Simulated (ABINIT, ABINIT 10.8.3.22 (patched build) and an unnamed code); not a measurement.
## Excitons of GaN (F-43m) on ever denser meshes

How far does the k mesh set the exciton binding of GaN (F-43m)?

Program: ABINIT 10.8.3.22 (patched build) and the unnamed code. Level of theory: LDA and many-body steps on it, plane waves. Results are calculated unless marked as measured.

## (1) The starting structure

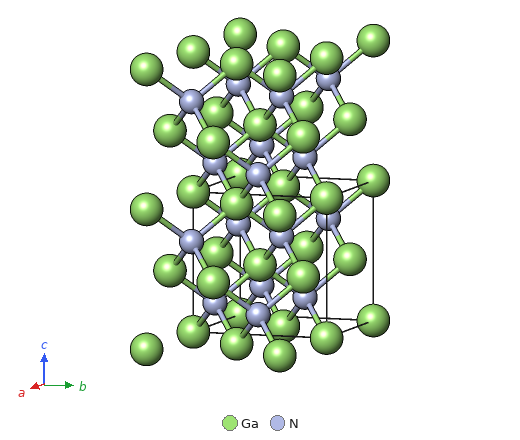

The starting structure, seen slightly off an axis (gallium green, nitrogen light blue). 2×1×2 cells are drawn. This picture shows the conventional cell, with its axes. Bonds to atoms that aren't drawn are left out. Some periodic images of atoms are drawn too.

The cell and positions are those that the Materials Project relaxed with its own functionals (PBE, PBE+U or r2SCAN), kept fixed. This is not the form that GaN usually takes at ambient conditions.

## (2) Empty states on the mesh, 4×4×4 mesh, 33 bands

This step: ABINIT 10.8.3.22 (patched build); DFT, LDA, plane waves, norm-conserving pseudopotentials.

The sums over transitions need many empty states on a uniform mesh; this step solves for them.

run.abi

```
acell 3*1.0 Angstrom
rprim 
  0.000000000000 2.253500607500 2.253500607500
  2.253500607500 0.000000000000 2.253500607500
  2.253500607500 2.253500607500 0.000000000000
ntypat 2
znucl 31 7
natom 2
typat 1 2
xred 
  0.000000000000 0.000000000000 0.000000000000
  0.750000000000 0.750000000000 0.750000000000
pp_dirpath "pseudos"
pseudos "Ga.upf, N.upf"
ecut 36
ngkpt 4 4 4
nshiftk 1
shiftk 0 0 0
kptopt 1
chksymbreak 0
iscf -2
irdden 1
istwfk *1
nband 33
nbdbuf 4
tolwfr 1e-09
nstep 60
prtvol 0
indata_prefix "in"
outdata_prefix "out"
tmpdata_prefix "tmp"
```

The run is started by

```console
$ abinit run.abi > log
```

Numbers of over 12 decimals in the logs are rounded to 6 here.

What it wrote:

```text
.Version 10.8.3.22 of ABINIT. v10.8.2 released Aug 2026.

 Symmetries : space group F-4 3 m (#216); Bravais cF (face-center cubic)
[... echo of the input left out ...]
== DATASET  1 ==================================================================
-   mpi_nproc: 1, omp_nthreads: -1 (-1 if OMP is not activated)

--- !DatasetInfo
iteration_state: {dtset: 1, }
dimensions: {natom: 2, nkpt: 8, mband: 33, nsppol: 1, nspinor: 1, nspden: 1, mpw: 1639, }
cutoff_energies: {ecut:  36.0, pawecutdg:  -1.0, }
[...]
0.86882    0.90756    0.90756    1.01107    1.37734    1.37734    1.37734    1.86336
   1.86336    1.86336    1.89097    1.89097    1.89097    1.93033    1.93033    2.16424
   2.33038
 prteigrs : prtvol=0 or 1, do not print more k-points.

== END DATASET(S) ==============================================================
================================================================================

 -outvars: echo values of variables after computation  --------
            nband          33
             nkpt           8
          spgroup         216
 [... the other variables as echoed above ...]

 Calculation completed.
```

Run time: 18 s. Hardware: 1 MPI rank of Arm Neoverse N1, shared host; peak memory 0.06 GiB.

Numbers from this step:

```
gap                                                           : 1.770 eV
k of the valence top                                          : 0, 0, 0
k of the conduction bottom                                    : 0, 0, 0
least direct gap                                              : 1.770 eV
k points computed                                             : 8
lowest point of the top converged band, above the valence top : 41.75 eV
```

On this mesh the gap is 1.770 eV.

The density comes from a self-consistent run that is not shown.

## (3) Screening, 4×4×4 mesh, 29 bands, screening to 119.7 eV

The RPA dielectric matrix is built and inverted for each q.

This step: RPA screening on LDA, plane waves, norm-conserving pseudopotentials.

run.abi: that of step 2 with these lines changed.

```diff
@@ -20,10 +20,11 @@
 chksymbreak 0
-iscf -2
-irdden 1
 istwfk *1
-nband 33
-nbdbuf 4
-tolwfr 1e-09
-nstep 60
-prtvol 0
+occopt 1
+irdwfk 1
+optdriver 3
+nband 29
+ecuteps 4.4
+inclvkb 2
+awtr 1
+symchi 1
 indata_prefix "in"
```

The run is started by

```console
$ abinit run.abi > log
```

What it wrote:

```text
.Version 10.8.3.22 of ABINIT. v10.8.2 released Aug 2026.

 Symmetries : space group F-4 3 m (#216); Bravais cF (face-center cubic)
[... echo of the input left out ...]
== DATASET  1 ==================================================================
-   mpi_nproc: 1, omp_nthreads: -1 (-1 if OMP is not activated)

--- !DatasetInfo
iteration_state: {dtset: 1, }
dimensions: {natom: 2, nkpt: 8, mband: 29, nsppol: 1, nspinor: 1, nspden: 1, mpw: 1639, }
cutoff_energies: {ecut:  36.0, pawecutdg:  -1.0, }
[...]
--------------------------------------------------------------------------------
[... chi0 elements left out ...]
 For q-point:  0.000010 0.000020 0.000030
  dielectric constant =   9.3630
  dielectric constant without local fields =   9.9376

  Average fulfillment of the sum rule on Im[epsilon] for q-point    1 :     29.15  [%]
[... wings left out ...]
  q-point number  2        q = ( 0.250000, 0.000000, 0.000000) [r.l.u.]
--------------------------------------------------------------------------------
[... chi0 elements left out ...]
  Average fulfillment of the sum rule on Im[epsilon] for q-point    2 :     48.20  [%]

 [... 6 further q-points ...]
```

It took 21 s on 1 MPI rank; peak memory 0.11 GiB.

Numbers from this step:

| Item | Value |
| --- | --- |
| ε∞ with local fields, on this mesh, along the program's q direction | 9.363 |
| the same without local fields | 9.938 |
| plasma frequency | 32.93 eV |
| plane waves in the screening matrix | 65 |

Local fields lower ε∞ by 6 %. On a Γ-centred mesh this coarse the value itself is usually too large, while a short band sum pulls it down.

## (4) Self-energy, 4×4×4 mesh, 29 bands, screening to 119.7 eV

The self-energy is evaluated for the states that the input lists, and the levels follow from it, in one-shot runs by the linearised quasiparticle equation.

This step: G0W0 on LDA, plane waves, norm-conserving pseudopotentials.

run.abi: that of step 3 with these lines changed.

```diff
@@ -23,8 +23,15 @@
 irdwfk 1
-optdriver 3
+optdriver 4
 nband 29
+gwcalctyp 0
+ecutsigx 36
+symsigma 1
+nkptgw 1
+kptgw 
+  0.0000000000 0.0000000000 0.0000000000
+bdgw 
+  7 13
 ecuteps 4.4
-inclvkb 2
-awtr 1
-symchi 1
+irdscr 1
+ppmodel 1
 indata_prefix "in"
```

The run is started by

```console
$ abinit run.abi > log
```

What it wrote:

```text
.Version 10.8.3.22 of ABINIT. v10.8.2 released Aug 2026.

 Symmetries : space group F-4 3 m (#216); Bravais cF (face-center cubic)
[... echo of the input left out ...]
== DATASET  1 ==================================================================
-   mpi_nproc: 1, omp_nthreads: -1 (-1 if OMP is not activated)

--- !DatasetInfo
iteration_state: {dtset: 1, }
dimensions: {natom: 2, nkpt: 8, mband: 29, nsppol: 1, nspinor: 1, nspden: 1, mpw: 1639, }
cutoff_energies: {ecut:  36.0, pawecutdg:  -1.0, }
[...]
11  15.112 -12.737  -7.225  -4.296   0.831  -0.203 -11.726   1.011  16.123
       12  15.112 -12.737  -7.225  -4.296   0.831  -0.203 -11.726   1.011  16.123
       13  15.112 -12.737  -7.225  -4.296   0.831  -0.203 -11.726   1.011  16.123

== END DATASET(S) ==============================================================
================================================================================

 -outvars: echo values of variables after computation  --------
           etotal      0.0000000000E+00
            nband          29
             nkpt           8
          spgroup         216
 [... the other variables as echoed above ...]

 Calculation completed.
```

It took 6.7 s on 1 MPI rank; peak memory 0.13 GiB.

Numbers from this step:

| Property | Result |
| --- | --- |
| G0W0 gap on the points computed | 2.245 eV |
| starting gap on the mesh | 1.770 eV |
| k of the valence top | 0, 0, 0 |
| k of the conduction bottom | 0, 0, 0 |
| least direct G0W0 gap on the computed points | 2.245 eV |

The gap on the mesh goes from 1.77 eV to 2.25 eV, a correction of +0.48 eV.

The gap opens by 0.475 eV; the next steps shift the empty bands rigidly by 0.475 eV.

## (5) Excitons

Optical absorption needs the electron-hole interaction, solved here in a basis of vertical transitions on the mesh.

This step: Bethe-Salpeter equation on LDA with a scissors shift, plane waves, norm-conserving pseudopotentials.

run.abi: that of step 4 with these lines changed.

```diff
@@ -23,15 +23,17 @@
 irdwfk 1
-optdriver 4
-nband 29
-gwcalctyp 0
-ecutsigx 36
-symsigma 1
-nkptgw 1
-kptgw 
-  0.0000000000 0.0000000000 0.0000000000
-bdgw 
-  7 13
-ecuteps 4.4
+optdriver 99
+bs_calctype 1
+mbpt_sciss 0.475 eV
+bs_loband 7
+nband 11
+bs_exchange_term 1
+bs_coulomb_term 11
+bs_coupling 0
+bs_algorithm 1
+bs_freq_mesh 0 8 0.05 eV
+zcut 0.15 eV
+ecuteps 4
+ecutwfn 18
+inclvkb 2
 irdscr 1
-ppmodel 1
 indata_prefix "in"
```

The run is started by

```console
$ abinit run.abi > log
```

What it wrote:

```text
.Version 10.8.3.22 of ABINIT. v10.8.2 released Aug 2026.

 Symmetries : space group F-4 3 m (#216); Bravais cF (face-center cubic)
[... echo of the input left out ...]
== DATASET  1 ==================================================================
-   mpi_nproc: 1, omp_nthreads: -1 (-1 if OMP is not activated)

--- !DatasetInfo
iteration_state: {dtset: 1, }
dimensions: {natom: 2, nkpt: 8, mband: 11, nsppol: 1, nspinor: 1, nspden: 1, mpw: 588, }
cutoff_energies: {ecut:  18.0, pawecutdg:  -1.0, }
electrons: {nelect:   1.80000000E+01, charge:   0.00000000E+00, occopt:   1.00000000E+00, tsmear:   1.00000000E-02, }

 Exciton: Calculation of dielectric properties by solving the Bethe-Salpeter equation
 in frequency domain and reciprocal space on a transitions basis set.
 Based on a program developed by L. Reining, V. Olevano, F. Sottile,
 S. Albrecht, and G. Onida. Incorporated in ABINIT by M. Giantomassi.

.Using double precision arithmetic ; gwpc =  8

[... cell and pseudopotentials left out ...]
--------------------------------------------------------------------------------

 ==== K-mesh for the wavefunctions ====
 Number of points in the irreducible wedge :     8
[... list of points left out ...]
 Together with 24 symmetry operations and time-reversal symmetry
 yields    64 points in the full Brillouin Zone.

 ==== Q-mesh for the screening function ====
 Number of points in the irreducible wedge :     8
[... list of points left out ...]
 Together with 24 symmetry operations and time-reversal symmetry
 yields    64 points in the full Brillouin Zone.

 vcoul_init : cutoff-mode = AUXILIARY_FUNCTION
 q-points for optical limit:   1
     1)      0.000010    0.000020    0.000030
 setmesh: FFT mesh size selected  =    18x   18x   18
          total number of points  =         5832

 ==== Fundamental parameters for the solution of the Bethe-Salpeter equation: ====
 Algorithm: Direct diagonalization.
 Dimension of the v, W matrices,  npweps  = 59
 Cutoff for the wavefunctions,    npwwfn  = 537
 Number of k-points in the IBZ,   nkibz   = 8
 Highest empty band included,     nband   = 11
 === Spin UP ===
 Number of resonant transitions          384
 Lowest occupied state                   7
 Highest occupied state                  9
 Lowest unoccupied state                 10
 Highest unoccupied state                11
 Minimum frequency [eV]           Emin    =   0.00
 Maximum frequency [eV]           Emax    =   8.00
 Frequency step [eV]              dE      =   0.05
 Lorentzian broadening [eV]       eta     =   0.15
 RPA L0 with KS energies and KS wavefunctions
 Scissors operator energy [eV] =          0.47
 Local fields effects (v term) included
 Excitonic effects (W term) included
 Full W_GG' included
 W is read from an external SCR file
 Resonant-only calculation (Hermitian case)

 Calculating epsilon_Macro(q-->0,w), along the following directions:
 q = (  0.782611  0.000000  0.000000) [r.l.u.]
 q = (  0.000000  0.782611  0.000000) [r.l.u.]
 q = (  0.000000  0.000000  0.782611) [r.l.u.]
 q = (  0.000000  0.677761  0.677761) [r.l.u.]
 q = (  0.677761  0.000000  0.677761) [r.l.u.]
 q = (  0.677761  0.677761  0.000000) [r.l.u.]
 Number of electrons calculated from density =   17.8421; Expected =   18.0000
 average of density, n =  0.115517
 r_s =    1.2738
 omega_plasma =   32.7853 [eV]

. Writing resonant excitonic Hamiltonian on file out_BSR; file size=   0.00 [Gb].
 Direct diagonalization of the resonant excitonic Hamiltonian, Matrix size= 384
. Using LAPACK sequential version.
 Excitonic eigenvalues in eV up to n=   32
   1.88315   1.88501   1.88705   4.55737   4.56357   4.56432   4.65900   4.65953
   4.65996   4.66371   4.66402   4.68577   4.68737   4.68793   4.69577   4.69618
   4.70502   4.70569   4.70603   5.63381   5.63858   5.63927   5.64669   5.64776
   5.64869   5.65242   5.65313   6.06673   6.06828   6.06895   6.07341   6.11858

 First excitonic eigenvalue=    1.88 [eV]
 Last  excitonic eigenvalue=   16.43 [eV]

 GW  direct gap       2.24  0.00 [eV]
 EXC direct gap       1.88  0.00 [eV]
 EXC binding energy   0.36  0.00 [eV]

 Excitonic eigenvalues up to the GW energy gap [eV]
  1 (  1.88  0.00)
  2 (  1.89  0.00)
  3 (  1.89  0.00)

 Macroscopic dielectric function:
 omega [eV] <KS_RPA_nlf>  <GW_RPA_nlf>  <BSE>
   0.0000   9.1133   0.0000   8.0600   0.0000   9.4875   0.0000
   0.0500   9.1162   0.0184   8.0615   0.0096   9.4904   0.0180
   0.1000   9.1252   0.0371   8.0663   0.0193   9.4992   0.0362
   0.1500   9.1403   0.0560   8.0742   0.0291   9.5140   0.0547
   0.2000   9.1616   0.0754   8.0854   0.0390   9.5349   0.0736
   0.2500   9.1893   0.0955   8.0999   0.0492   9.5620   0.0930
   0.3000   9.2236   0.1164   8.1177   0.0596   9.5955   0.1132
   0.3500   9.2648   0.1385   8.1390   0.0703   9.6357   0.1343
   0.4000   9.3134   0.1618   8.1638   0.0814   9.6829   0.1565
   0.4500   9.3696   0.1868   8.1924   0.0930   9.7374   0.1800

 Writing KS-RPA macroscopic dielectric function without local fields to file: out_RPA_NLF_MDF
 Writing GW-RPA macroscopic dielectric function without local fields to file: out_GW_NLF_MDF
 Writing EXC Macroscopic dielectric function to file: out_EXC_MDF

== END DATASET(S) ==============================================================
================================================================================

 -outvars: echo values of variables after computation  --------
           etotal      0.0000000000E+00
            nband          11
             nkpt           8
          spgroup         216
 [... the other variables as echoed above ...]

 Calculation completed.
```

Elapsed: 15 s, on 1 MPI rank; peak memory 0.07 GiB.

This step gave:

| Quantity | Value |
| --- | --- |
| direct gap of the transition levels | 2.245 eV |
| transitions in the window | 384 |
| first strong exciton (over a fiftieth of the strongest listed) | 1.883 eV |
| lowest state | 1.883 eV |
| binding of the lowest state below the direct gap | 0.3619 eV |
| Coulomb term of one mesh cell | 0.3846 eV |

The binding is 0.94 times the screened Coulomb term of one mesh cell (0.38 eV), so it is not shown settled.

The lowest state lies at 1.883 eV, 0.362 eV under the direct gap.

Lines within 3 meV are set at the lowest of them, and the highest group, which the list may cut short, is left out; lines within 3 meV are set at the lowest of them, and the highest group, which the list may cut short, is left out. Exciton lines, with heights relative to the strongest:

| position (eV) | lines merged | oscillator strength, relative |
| --- | --- | --- |
| 1.883 | 3 | 100 |
| 4.557 | 1 | 36 |
| 4.564 | 2 | 68 |
| 4.659 | 3 | 0.0 |
| 4.664 | 2 | 0.0 |

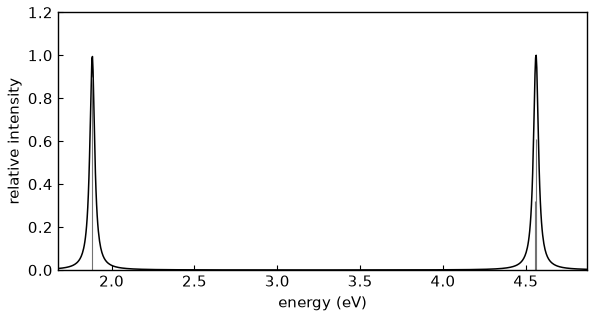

The exciton spectrum, broadened with Lorentzians of width 0.035 eV; bars mark the lines.

The ε₂ has structure finer than the step of the table below, so its rows give means over 0.5 eV, whole bins alone (the curve runs from 0 to 7.95 eV). Peaks (eV: height): BSE 1.90: 23.9, 4.55: 25.1, 5.65: 12.4, 6.10: 11.9, 7.25: 24.4; no electron-hole interaction 2.25: 20.7, 5.05: 19.1, 6.00: 10.8, 6.50: 12.7, 7.70: 27.1; Kohn-Sham, no shift 1.75: 20.3, 4.55: 19.1, 5.55: 10.9, 6.05: 12.4, 7.25: 27.2.

Mean over the three Cartesian directions of q; broadening 0.15 eV; transition window only. Limits: finite bands, cutoff and mesh; exchange with frozen shells missing; no spin-orbit coupling; coarse k mesh; exciton not shown settled in the k mesh. The ε₂ by photon energy; means over each step:

| photon energy (eV) | BSE | no electron-hole interaction | Kohn-Sham, no shift |
| --- | --- | --- | --- |
| 0.5 | 0.214 | 0.108 | 0.224 |
| 1.0 | 0.707 | 0.295 | 0.818 |
| 1.5 | 4.43 | 0.917 | 7.22 |
| 2.0 | 13.8 | 8.17 | 8.70 |
| 2.5 | 1.74 | 7.81 | 1.07 |
| 3.0 | 0.741 | 1.03 | 0.562 |
| 3.5 | 0.831 | 0.568 | 0.667 |
| 4.0 | 2.30 | 0.693 | 1.80 |
| 4.5 | 15.5 | 1.97 | 11.8 |
| 5.0 | 4.48 | 12.0 | 3.85 |
| 5.5 | 7.51 | 3.67 | 7.46 |
| 6.0 | 9.12 | 7.60 | 8.80 |
| 6.5 | 3.32 | 8.72 | 3.08 |
| 7.0 | 9.36 | 3.02 | 11.8 |
| 7.5 | 11.5 | 12.9 | 13.0 |

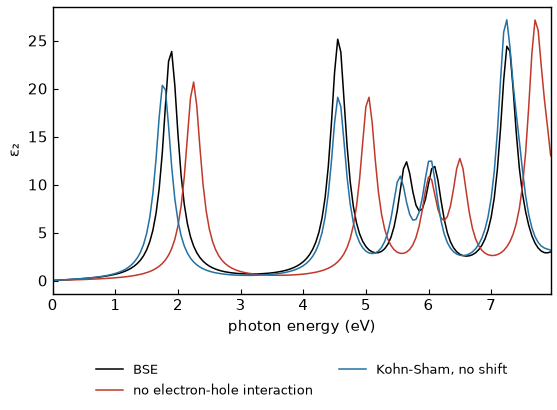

ε₂, plotted against photon energy.

## (6) Triplet (no exchange term)

run.abi: that of step 5 with these lines changed.

```diff
@@ -28,3 +28,3 @@
 nband 11
-bs_exchange_term 1
+bs_exchange_term 0
 bs_coulomb_term 11
@@ -32,3 +32,3 @@
 bs_algorithm 1
-bs_freq_mesh 0 8 0.05 eV
+bs_freq_mesh 0 6 0.05 eV
 zcut 0.15 eV
```

The run is started by

```console
$ abinit run.abi > log
```

What it wrote:

```text
.Version 10.8.3.22 of ABINIT. v10.8.2 released Aug 2026.

 Symmetries : space group F-4 3 m (#216); Bravais cF (face-center cubic)
[... echo of the input left out ...]
== DATASET  1 ==================================================================
-   mpi_nproc: 1, omp_nthreads: -1 (-1 if OMP is not activated)

--- !DatasetInfo
iteration_state: {dtset: 1, }
dimensions: {natom: 2, nkpt: 8, mband: 11, nsppol: 1, nspinor: 1, nspden: 1, mpw: 588, }
cutoff_energies: {ecut:  18.0, pawecutdg:  -1.0, }
electrons: {nelect:   1.80000000E+01, charge:   0.00000000E+00, occopt:   1.00000000E+00, tsmear:   1.00000000E-02, }

 Exciton: Calculation of dielectric properties by solving the Bethe-Salpeter equation
 in frequency domain and reciprocal space on a transitions basis set.
 Based on a program developed by L. Reining, V. Olevano, F. Sottile,
 S. Albrecht, and G. Onida. Incorporated in ABINIT by M. Giantomassi.

.Using double precision arithmetic ; gwpc =  8

[... cell and pseudopotentials left out ...]
--------------------------------------------------------------------------------

 ==== K-mesh for the wavefunctions ====
 Number of points in the irreducible wedge :     8
[... list of points left out ...]
 Together with 24 symmetry operations and time-reversal symmetry
 yields    64 points in the full Brillouin Zone.

 ==== Q-mesh for the screening function ====
 Number of points in the irreducible wedge :     8
[... list of points left out ...]
 Together with 24 symmetry operations and time-reversal symmetry
 yields    64 points in the full Brillouin Zone.

 vcoul_init : cutoff-mode = AUXILIARY_FUNCTION
 q-points for optical limit:   1
     1)      0.000010    0.000020    0.000030
 setmesh: FFT mesh size selected  =    18x   18x   18
[...]
q = (  0.677761  0.677761  0.000000) [r.l.u.]
 Number of electrons calculated from density =   17.8421; Expected =   18.0000
 average of density, n =  0.115517
 r_s =    1.2738
 omega_plasma =   32.7853 [eV]

. Writing resonant excitonic Hamiltonian on file out_BSR; file size=   0.00 [Gb].
 Direct diagonalization of the resonant excitonic Hamiltonian, Matrix size= 384
. Using LAPACK sequential version.
 Excitonic eigenvalues in eV up to n=   32
   1.83636   1.83820   1.84030   4.43771   4.44872   4.44941   4.64079   4.64089
   4.65856   4.65924   4.65999   4.68399   4.68557   4.68613   4.69354   4.69398
   4.69532   4.69599   4.69629   5.59885   5.60422   5.60484   5.64306   5.64390
   5.64534   5.64826   5.64918   6.00715   6.02178   6.02560   6.06593   6.10217

 First excitonic eigenvalue=    1.84 [eV]
 Last  excitonic eigenvalue=   15.84 [eV]

 GW  direct gap       2.24  0.00 [eV]
 EXC direct gap       1.84  0.00 [eV]
 EXC binding energy   0.41  0.00 [eV]

 Excitonic eigenvalues up to the GW energy gap [eV]
  1 (  1.84  0.00)
  2 (  1.84  0.00)
  3 (  1.84  0.00)

 Macroscopic dielectric function:
 omega [eV] <KS_RPA_nlf>  <GW_RPA_nlf>  <BSE>
   0.0000   9.1133   0.0000   8.0600   0.0000   9.8683   0.0000
   0.0500   9.1162   0.0184   8.0615   0.0096   9.8716   0.0205
   0.1000   9.1252   0.0371   8.0663   0.0193   9.8816   0.0412
[...]
0.4000   9.3134   0.1618   8.1638   0.0814  10.0905   0.1787
   0.4500   9.3696   0.1868   8.1924   0.0930  10.1527   0.2058

 Writing KS-RPA macroscopic dielectric function without local fields to file: out_RPA_NLF_MDF
 Writing GW-RPA macroscopic dielectric function without local fields to file: out_GW_NLF_MDF
 Writing EXC Macroscopic dielectric function to file: out_EXC_MDF

== END DATASET(S) ==============================================================
================================================================================

 -outvars: echo values of variables after computation  --------
           etotal      0.0000000000E+00
            nband          11
             nkpt           8
          spgroup         216
 [... the other variables as echoed above ...]

 Calculation completed.
```

It took 14 s on 1 MPI rank; peak memory 0.07 GiB.

The lowest triplet lies at 1.836 eV; without spin-orbit coupling triplets are dark, so no spectrum is read.

[end of part 1 of 3]

[Paths, hosts, dates, memory and timing lines, banners, echoed tables and standing remarks are left out of the program output.]

[Logs are printed without paths, hosts, clocks, repeated set-up lines and the standing remarks that a program may print on its own settings, such as how far it seeks lower states.]

[Runs of the session that timed out or met a known fault of the program may be left out.]

[Hosts, paths, dates, database ids (printed as entryN), source tags and the programs' standing remarks are cut or masked in the printed files.]

[G0W0 gaps are taken among the corrected bands and points alone; a level outside them can change the order at an edge.]

[Where the unnamed code stands beside ABINIT at settings called matched, ABINIT's density can come from a denser mesh and the files from another edition; pairs whose starting gaps differed by over 0.03 eV were left out, so agreement reads better than it is.]
